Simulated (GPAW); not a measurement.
# Si with and without local fields

Si, cubic, space group Fd3̄m (No. 227); a = 5.427 Å. The run used PBE in GPAW, with local fields in the random-phase approximation (RPA), on a mesh of 15 × 15 × 15 k-points, with Lorentzian lines of 0.24 eV full width, widened afterwards by a Gaussian of 0.32 eV to dampen the ripples of the k-mesh.

The dashed curve comes from the same bands and matrix elements, but takes the inner field as uniform.

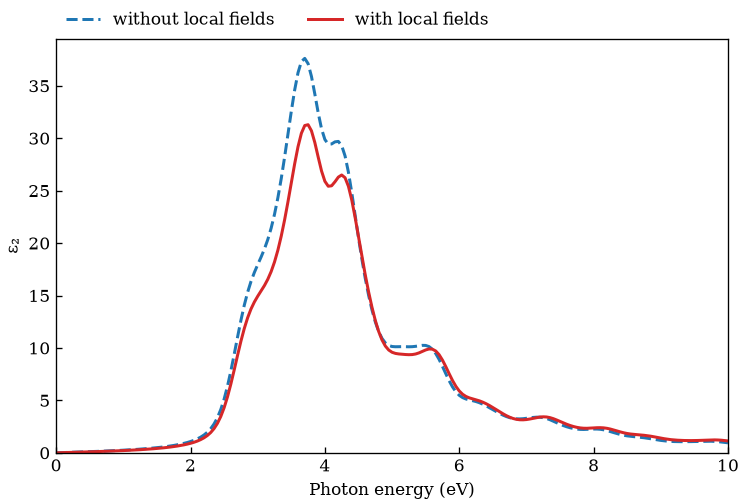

Local fields take the electrons' dielectric constant ε∞ from 13.37 to 12.00, a change of −10.3 %. Over the range shown they shrink the area under ε₂ by 9 %. The tallest peak of ε₂ stays near 3.8 eV while its height goes from 37.6 to 31.3.

Weak waves in the curves can still stem from the k-mesh. The attraction between electron and hole is left out; it would move strength to lower energies. The smallest gap of all, 0.57 eV on the mesh, is indirect; the weak absorption that sets in there needs phonons and is missing here. PBE as a rule gives too small gaps, so direct absorption probably starts at a higher energy in the real crystal.

The crystal structure behind this run, an ordinary form of Si, was measured under non-ambient conditions.

Unless a measurement is named, the values are calculated.

Measured cost of this study's runs, whether or not they are used above (GPAW, PBE, Si, 2 atoms, cutoff 550 eV), all on 1 thread of Arm Neoverse V2, shared host:

| run | k-mesh | local-field cutoff | wall time |
| --- | --- | --- | --- |
| SCF | 8×8×8 | – | 5.1 s |
| states at fixed density | 15×15×15 | – | 82 s |
| dielectric function | 15×15×15 | 70 eV | 8.2 s |

Each time is that of one step. Some steps read the files of earlier runs, which need not all be listed here.
